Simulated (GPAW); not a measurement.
# BaTe (Fm-3m): G0W0 on several meshes in GPAW

How does the mesh move the gap of BaTe (Fm-3m)?

Program: GPAW 26.7.0. Level of theory: PBE and many-body steps on it, plane waves. Results are calculated unless marked as measured.

The database entry behind the starting cell differs from later determinations by our own check (about 0.2 % short), so it need not match the best structure at ambient conditions.

### 1. Set-up

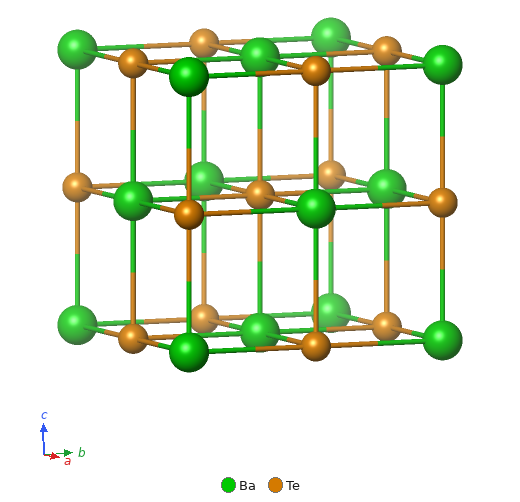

The cell as given, slightly off an axis (barium green, tellurium orange). This picture shows the conventional cell, with its axes. Some periodic images of atoms are drawn too.

Structure file:

```xyz
2
Lattice="0.0000 3.4930 3.4930 3.4930 0.0000 3.4930 3.4930 3.4930 0.0000" Properties=species:S:1:pos:R:3 pbc="T T T"
Ba    0.0000    0.0000    0.0000
Te    3.4930    3.4930    3.4930
```

The cell and positions come from the Crystallography Open Database and are kept as given unless a step says otherwise. Spin-orbit coupling is left out unless a step names it.

### 2. Empty states on the mesh, 4×4×4 mesh, 401 bands

This step: GPAW 26.7.0; DFT, PBE, plane waves, PAW.

The sums over transitions need many empty states on a uniform mesh; this step solves for them.

Input file run.py:

```python
import json
import numpy as np
from gpaw.mpi import world
from gpaw import GPAW

calc = GPAW('gs.gpw').fixed_density(kpts={'size': (4, 4, 4), 'gamma': True},
    parallel={'domain': 1, 'band': 1},
    txt='nscf.txt')
calc.diagonalize_full_hamiltonian(nbands=401)
calc.write('full.gpw', mode='all')
res = {}
kpts = calc.get_ibz_k_points()
res['kpts'] = kpts
res['eigenvalues'] = [calc.get_eigenvalues(kpt=k) for k in range(len(kpts))]
res['n_electrons'] = calc.get_number_of_electrons()

if world.rank == 0:
    with open('result.json', 'w') as f:
        json.dump(res, f, default=lambda x: x.tolist())
```

On the command line:

```sh
$ mpirun -n 4 gpaw python run.py
```

Numbers of over 12 decimals in the logs are rounded to 6 here.

The program printed:

```text
Diagonalizing LCAO Hamiltonian
Converting LCAO to pw mode
convergence criteria:
- Maximum integral of absolute [eigenst]ate change: 4e-08 eV^2 / valence electron
maximum number of iterations: 100

SCF iterations
|iter     |     time |      energy | eigst |  dens |
|iter:   1|  |             | +1.86 |       |
|iter:   2|  |             | +0.33 |       |
|iter:   3|  |             | +0.15 |       |
[...]
|iter:  11|  |             | -6.43 |       |
|iter:  12|  |             | -7.24 |       |
|iter:  13|  |             | -7.78c|       |
SCF steps: 13
  __  _  _
 | _ |_)|_||  |
 |__||  | ||/\| - 26.7.0

Input parameters:
  mode=PW(ecut=450.000000),
  convergence={'density': 1e-06, 'bands': -3},
  gpts=array([25, 25, 25]),
  kpts=MonkhorstPack(size=(4, 4, 4), gamma=True),
  maxiter=100,
  nbands=15,
  occupations=Occupations(name='fermi-dirac', width=0.001, fixmagmom=False),
  parallel={'domain': 1, 'band': 1},
  xc=XC(name='PBE')
Matrix size: 1837x1837
# Writing to full.gpw (mode='all')
  [... matrices ...]

timing:  # [seconds]
  Total: 13.961  # ━━━━━━━━━━━━━━━━━━━━━━━━━━━━━━━━━━━━━━━━━━━━━━━━━━━━━━━━━━
```

Elapsed: 18 s, on 4 MPI ranks of Arm Neoverse V1, shared host; peak memory 1.8 GiB.

Numbers from this step:

* gap: 1.529 eV
* k of the valence top: 0, 0, 0
* k of the conduction bottom: 0.5, 0.5, 0
* least direct gap: 1.906 eV
* k points computed: 8
* lowest point of the top converged band, above the valence top: 150.4748 eV

On this mesh the gap is 1.529 eV.

### 3. 4×4×4

G0W0 replaces the xc potential by the self-energy, built once from these orbitals. Only a window of levels is corrected, while the sums run over the empty bands that the input names.

This step: G0W0 on PBE, plane waves, PAW.

Input file run.py:

```python
import json
import numpy as np
from gpaw.mpi import world
from gpaw.response.g0w0 import G0W0

gw = G0W0('full.gpw',
    filename='gw',
    kpts=[0, 5],
    bands=(6, 10),
    ecut=96,
    nbands=182,
    integrate_gamma='WS',
    ppa=True)
gw.calculate()
res = {mode: {k: v for k, v in r.items() if k != 'sigma_eskwn'}
       for mode, r in gw.all_results.items()}

if world.rank == 0:
    with open('result.json', 'w') as f:
        json.dump(res, f, default=lambda x: x.tolist())
```

On the command line:

```sh
$ mpirun -n 4 gpaw python run.py
```

The program printed:

```text
Using integrator: PointIntegrator
FrequencyGridDescriptor(from 0.000+0.000j to 0.000+27.211j eV, 2 points)
Nonperiodic BCs:  [False False False]
Using integrator: PointIntegrator
FrequencyGridDescriptor(from 0.000+0.000j to 0.000+27.211j eV, 2 points)
Nonperiodic BCs:  [False False False]
  ___  _ _ _
 |   || | | |
 | | || | | |
 |__ ||_____|
 |___|

BZ k-points: Symmetries present (total): 48

  [... matrices ...]
64 k-points: 4 x 4 x 4 Monkhorst-Pack grid + [1/8,1/8,1/8]
8 k-points in the irreducible part of the Brillouin zone
       k-points in crystal coordinates                weights
   0:     0.00000000    0.00000000    0.00000000          1/64
   1:     0.25000000    0.25000000    0.00000000          6/64
   2:     0.25000000    0.25000000    0.25000000          8/64
   3:     0.50000000    0.25000000   -0.25000000          6/64
   4:     0.50000000    0.25000000    0.25000000         12/64
   5:     0.50000000    0.50000000    0.00000000          3/64
   6:     0.50000000    0.50000000    0.25000000         24/64
   7:     0.50000000    0.50000000    0.50000000          4/64

Distributing spins, k-points and bands (1 x 2 x 4) over 4 processes
Number of blocks: 1

Quasi particle states:
k-points (IBZ indices): [0, 5]
Band range: (6, 10)
  [... matrices ...]
Computational parameters:
Plane wave cut-off: 96 eV
Number of bands: 182
Coulomb cutoff: None
Broadening: 0.1 eV

fxc modes: GW
Kernel: RPA
Using Godby-Needs plasmon-pole approximation:
  Fitting energy: i*E0, E0 = 1.000 Hartree
Summing all q:

Calculating screened Coulomb potential
No Coulomb truncation
FrequencyGridDescriptor(from 0.000+0.000j to 0.000+27.211j eV, 2 points)
Removing empty qpoint cache files...

Calculating chi0 body with:
    Ground state adapter containing:
    Number of spins: 1
    Number of kpoints: 64
    Number of irreducible kpoints: 8
    Number of completely occupied states: 8
    Number of partially occupied states: 8
    Occupied states memory: 1.907349 M / cpu

    Linear response parametrization:
    q_c: [0.0, 0.0, 0.0]
    Number of frequency points: 2
    Planewave cutoff: 96.0
    Number of bands: 182
    Number of planewaves: 169
    Broadening (eta): 1e-06
    comm.size: 4
    kncomm.size: 4
    blockcomm.size: 1

    Memory estimate of potentially large arrays:
        chi0_wGG: 0.871613 M / cpu
Integrating chi0 body.

Symmetries of q_c:
    Direct symmetries (Uq -> q): 48
    Indirect symmetries (TUq -> q): 0
In total 48 allowed symmetries.

  [... matrices ...]
8 groups of equivalent kpoints. 87.5% reduction.

Integral kind: response function
Integrating chi0 head and wings.

Symmetries of q_c:
    Direct symmetries (Uq -> q): 48
    Indirect symmetries (TUq -> q): 0
In total 48 allowed symmetries.

  [... matrices ...]
8 groups of equivalent kpoints. 87.5% reduction.

Integral kind: response function wings

Calculating chi0 body with:
    Ground state adapter containing:
    Number of spins: 1
    Number of kpoints: 64
    Number of irreducible kpoints: 8
    Number of completely occupied states: 8
    Number of partially occupied states: 8
    Occupied states memory: 1.907349 M / cpu

    Linear response parametrization:
[... the further q-points ...]

Results:
f:      Occupation numbers
eps:     KS-eigenvalues [eV]
vxc:     KS vxc [eV]
exx:     Exact exchange [eV]
sigma:   Self-energies [eV]
dsigma:  Self-energy derivatives
Z:       Renormalization factors
qp:      QP-energies [eV]

k-point 0 (0): (0.000, 0.000, 0.000)                GW
band       f     eps     vxc     exx   sigma  dsigma       Z      qp
                                                                   GW
   6   1.000   4.697 -13.305 -15.404   1.126  -0.252   0.799   3.919
   7   1.000   4.697 -13.305 -15.404   1.126  -0.252   0.799   3.919
   8   0.000   7.643  -9.485  -5.238  -3.799  -0.232   0.811   8.007
   9   0.000   7.643  -9.485  -5.238  -3.799  -0.232   0.811   8.007

k-point 1 (5): (0.500, 0.500, 0.000)                GW
band       f     eps     vxc     exx   sigma  dsigma       Z      qp
                                                                   GW
   6   1.000   4.319 -13.055 -15.372   1.270  -0.254   0.797   3.484
   7   1.000   4.319 -13.055 -15.372   1.270  -0.254   0.797   3.484
   8   0.000   6.225  -8.305  -4.739  -3.392  -0.224   0.817   6.368
   9   0.000   9.162 -12.050  -7.323  -3.900  -0.237   0.808   9.830
```

The job ended after 52 s (4 MPI ranks; peak memory 1.3 GiB; 3.5 min of CPU time).

Numbers from this step:

```
G0W0 gap on the points computed              : 2.449 eV
least direct G0W0 gap on the computed points : 2.884 eV
Z at the valence top                         : 0.7987
Z at the conduction bottom                   : 0.8167
starting gap on the mesh                     : 1.529 eV
k of the valence top                         : 0, 0, 0
k of the conduction bottom                   : 0.5, 0.5, 0
```

The gap on the mesh goes from 1.53 eV to 2.45 eV, a correction of +0.92 eV.

### 4. Empty states on the mesh, 2×2×2 mesh, 192 bands

This step: DFT, PBE, plane waves, PAW.

Input file run.py:

```python
import json
import numpy as np
from gpaw.mpi import world
from gpaw import GPAW

calc = GPAW('gs.gpw').fixed_density(kpts={'size': (2, 2, 2), 'gamma': True},
    parallel={'domain': 1, 'band': 1},
    txt='nscf.txt')
calc.diagonalize_full_hamiltonian(nbands=192)
calc.write('full.gpw', mode='all')
res = {}
kpts = calc.get_ibz_k_points()
res['kpts'] = kpts
res['eigenvalues'] = [calc.get_eigenvalues(kpt=k) for k in range(len(kpts))]
res['n_electrons'] = calc.get_number_of_electrons()

if world.rank == 0:
    with open('result.json', 'w') as f:
        json.dump(res, f, default=lambda x: x.tolist())
```

On the command line:

```sh
$ mpirun -n 3 gpaw python run.py
```

The program printed:

```text
Diagonalizing LCAO Hamiltonian
Converting LCAO to pw mode
convergence criteria:
- Maximum integral of absolute [eigenst]ate change: 4e-08 eV^2 / valence electron
maximum number of iterations: 100

SCF iterations
|iter     |     time |      energy | eigst |  dens |
|iter:   1|  |             | +1.79 |       |
|iter:   2|  |             | +0.73 |       |
|iter:   3|  |             | +0.64 |       |
[...]
|iter:  12|  |             | -6.59 |       |
|iter:  13|  |             | -7.17 |       |
|iter:  14|  |             | -7.64c|       |
SCF steps: 14
  __  _  _
 | _ |_)|_||  |
 |__||  | ||/\| - 26.7.0

Input parameters:
  mode=PW(ecut=450.000000),
  convergence={'density': 1e-06, 'bands': -3},
  gpts=array([25, 25, 25]),
  kpts=MonkhorstPack(size=(2, 2, 2), gamma=True),
  maxiter=100,
  nbands=15,
  occupations=Occupations(name='fermi-dirac', width=0.001, fixmagmom=False),
  parallel={'domain': 1, 'band': 1},
  xc=XC(name='PBE')
Matrix size: 1837x1837
# Writing to full.gpw (mode='all')
  [... matrices ...]

timing:  # [seconds]
  Total: 6.329  # ━━━━━━━━━━━━━━━━━━━━━━━━━━━━━━━━━━━━━━━━━━━━━━━━━━━━━━━━━━━
```

Run time: 10 s. Hardware: 3 MPI ranks; peak memory 1.1 GiB.

Numbers from this step:

* gap: 1.529 eV
* k of the valence top: 0, 0, 0
* k of the conduction bottom: 0.5, 0.5, 0
* least direct gap: 1.906 eV
* k points computed: 3
* lowest point of the top converged band, above the valence top: 87.2909 eV

On this mesh the gap is 1.529 eV.

### 5. 2×2×2

This step: G0W0 on PBE, plane waves, PAW.

Input file run.py:

```python
import json
import numpy as np
from gpaw.mpi import world
from gpaw.response.g0w0 import G0W0

gw = G0W0('full.gpw',
    filename='gw',
    kpts=[0, 1],
    bands=(6, 10),
    ecut=96,
    nbands=182,
    integrate_gamma='WS',
    ppa=True)
gw.calculate()
res = {mode: {k: v for k, v in r.items() if k != 'sigma_eskwn'}
       for mode, r in gw.all_results.items()}

if world.rank == 0:
    with open('result.json', 'w') as f:
        json.dump(res, f, default=lambda x: x.tolist())
```

On the command line:

```sh
$ mpirun -n 4 gpaw python run.py
```

The program printed:

```text
Using integrator: PointIntegrator
FrequencyGridDescriptor(from 0.000+0.000j to 0.000+27.211j eV, 2 points)
Nonperiodic BCs:  [False False False]
Using integrator: PointIntegrator
FrequencyGridDescriptor(from 0.000+0.000j to 0.000+27.211j eV, 2 points)
Nonperiodic BCs:  [False False False]
  ___  _ _ _
 |   || | | |
 | | || | | |
 |__ ||_____|
 |___|

BZ k-points: Symmetries present (total): 48

  [... matrices ...]
8 k-points: 2 x 2 x 2 Monkhorst-Pack grid + [1/4,1/4,1/4]
3 k-points in the irreducible part of the Brillouin zone
       k-points in crystal coordinates                weights
   0:     0.00000000    0.00000000    0.00000000          1/8
   1:     0.50000000    0.50000000    0.00000000          3/8
   2:     0.50000000    0.50000000    0.50000000          4/8

Distributing spins, k-points and bands (1 x 2 x 4) over 4 processes
Number of blocks: 1

Quasi particle states:
k-points (IBZ indices): [0, 1]
Band range: (6, 10)
  [... matrices ...]
Computational parameters:
Plane wave cut-off: 96 eV
Number of bands: 182
Coulomb cutoff: None
Broadening: 0.1 eV

fxc modes: GW
Kernel: RPA
Using Godby-Needs plasmon-pole approximation:
  Fitting energy: i*E0, E0 = 1.000 Hartree
Summing all q:

Calculating screened Coulomb potential
No Coulomb truncation
FrequencyGridDescriptor(from 0.000+0.000j to 0.000+27.211j eV, 2 points)
Removing empty qpoint cache files...

Calculating chi0 body with:
    Ground state adapter containing:
    Number of spins: 1
    Number of kpoints: 8
    Number of irreducible kpoints: 3
    Number of completely occupied states: 8
    Number of partially occupied states: 8
    Occupied states memory: 1.907349 M / cpu

    Linear response parametrization:
    q_c: [0.0, 0.0, 0.0]
    Number of frequency points: 2
    Planewave cutoff: 96.0
    Number of bands: 182
    Number of planewaves: 169
    Broadening (eta): 1e-06
    comm.size: 4
    kncomm.size: 4
    blockcomm.size: 1

    Memory estimate of potentially large arrays:
        chi0_wGG: 0.871613 M / cpu
Integrating chi0 body.

Symmetries of q_c:
    Direct symmetries (Uq -> q): 48
    Indirect symmetries (TUq -> q): 0
In total 48 allowed symmetries.

  [... matrices ...]
3 groups of equivalent kpoints. 62.5% reduction.

Integral kind: response function
Integrating chi0 head and wings.

Symmetries of q_c:
    Direct symmetries (Uq -> q): 48
    Indirect symmetries (TUq -> q): 0
In total 48 allowed symmetries.

  [... matrices ...]
3 groups of equivalent kpoints. 62.5% reduction.

Integral kind: response function wings

Calculating chi0 body with:
    Ground state adapter containing:
    Number of spins: 1
    Number of kpoints: 8
    Number of irreducible kpoints: 3
    Number of completely occupied states: 8
    Number of partially occupied states: 8
    Occupied states memory: 1.907349 M / cpu

    Linear response parametrization:
[... the further q-points ...]

Results:
f:      Occupation numbers
eps:     KS-eigenvalues [eV]
vxc:     KS vxc [eV]
exx:     Exact exchange [eV]
sigma:   Self-energies [eV]
dsigma:  Self-energy derivatives
Z:       Renormalization factors
qp:      QP-energies [eV]

k-point 0 (0): (0.000, 0.000, 0.000)                GW
band       f     eps     vxc     exx   sigma  dsigma       Z      qp
                                                                   GW
   6   1.000   4.697 -13.305 -15.890   1.533  -0.253   0.798   3.857
   7   1.000   4.697 -13.305 -15.890   1.533  -0.253   0.798   3.857
   8   0.000   7.643  -9.485  -5.083  -3.981  -0.236   0.809   7.984
[...]
k-point 1 (1): (0.500, 0.500, 0.000)                GW
band       f     eps     vxc     exx   sigma  dsigma       Z      qp
                                                                   GW
[...]
8   0.000   6.225  -8.305  -4.426  -3.698  -0.229   0.813   6.373
   9   0.000   9.162 -12.050  -7.229  -4.055  -0.241   0.806   9.779
```

Elapsed: 9.9 s, on 4 MPI ranks; peak memory 1.3 GiB; 39 s of CPU time.

Numbers from this step:

```
G0W0 gap on the points computed              : 2.516 eV
least direct G0W0 gap on the computed points : 2.926 eV
Z at the valence top                         : 0.7984
Z at the conduction bottom                   : 0.8135
starting gap on the mesh                     : 1.529 eV
k of the valence top                         : 0, 0, 0
k of the conduction bottom                   : 0.5, 0.5, 0
```

Against G0W0 in GPAW (4×4×4 mesh, 182 bands, screening to 96 eV, Godby-Needs plasmon pole), the gap moves by +0.067 eV.

### 6. Side by side

Times are wall times on 4 MPI ranks of Arm Neoverse V1, shared host, good to a factor of about two.

```csv
run,mesh,bands,screening cutoff (eV),DFT gap (eV),gap on the mesh (eV),direct (eV),time
4×4×4,4×4×4,182,96,1.529,2.449,2.884,52 s
2×2×2,2×2×2,182,96,1.529,2.516,2.926,9.9 s
```

### 7. Outcome

* 4×4×4: 2.449 eV
* 2×2×2: 2.516 eV
* known limits: not at the basis limit; no spin-orbit coupling; coarse k mesh

In words: 2×2×2: +0.067 eV against 4×4×4. Bands and cutoff are finite, so the gap is not at the basis limit. The miss can reach some tenths of an eV and take either sign; the mesh is an error of its own. These stock PAW sets were not made for GW; the filled d or f shell of Te lies in the frozen core, which bears on start and correction. In the G0W0 runs levels were corrected at 2 k points alone, so a gap called «on the mesh» is the least over those, and an edge elsewhere would be missed. The many-body steps are scalar-relativistic: spin-orbit coupling is not in them.

[Paths, hosts, dates, memory and timing lines, banners, echoed tables and standing remarks are left out of the program output.]

[Logs are printed without paths, hosts, clocks, repeated set-up lines and the standing remarks that a program may print on its own settings, such as how far it seeks lower states.]

[Runs of the session that timed out or met a known fault of the program may be left out.]

[Hosts, paths, dates, database ids (printed as entryN), source tags and the programs' standing remarks are cut or masked in the printed files.]
